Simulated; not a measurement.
# Electronic density of states of MgCl₂ monolayer

MgCl₂ monolayer, with a = 6.231 Å and b = 3.600 Å in the plane. Calculated with the r²SCAN functional (a plane-wave cutoff of 500 eV and 4 × 8 × 1 k-points). The curves are smoothed (Gaussian, σ = 0.27 eV). Zero is the top of the valence band. Much of the empty weight without a curve is what the projection leaves unassigned; the run counts them as Mg 3p, though other empty shells have a part in them.

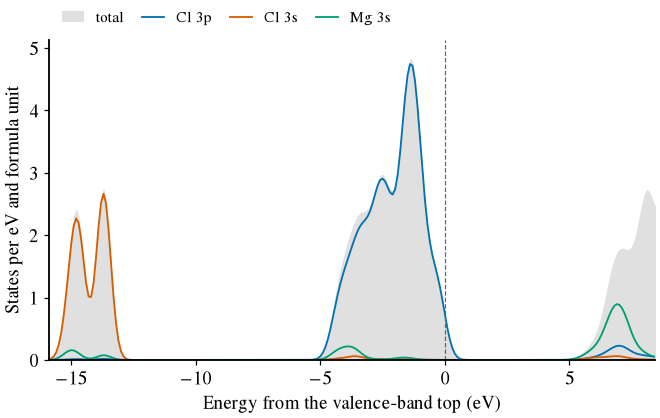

The uppermost 1 eV of the filled states is Cl 3p alone. The gap is 5.5 eV wide. Two groups of filled states stand apart in the plot, 8.7 eV from each other: 12 electrons per formula unit between −4.7 and 0.0 eV (Cl 3p leads) and 4 electrons per formula unit between −15.3 and −13.4 eV (Cl 3s leads). The tallest filled peak in the plot stands near −1.4 eV and is nearly all Cl 3p (98 %).

r²SCAN as a rule gives too small a gap.

Cost of the run (SCF, states at listed k-points, fields at the nuclei and DOS, r2SCAN, MgCl2, 6 atoms, k-mesh 4×8×1, cutoff 500 eV): 41 s of wall time on 2 threads of Arm Neoverse V2, shared host.
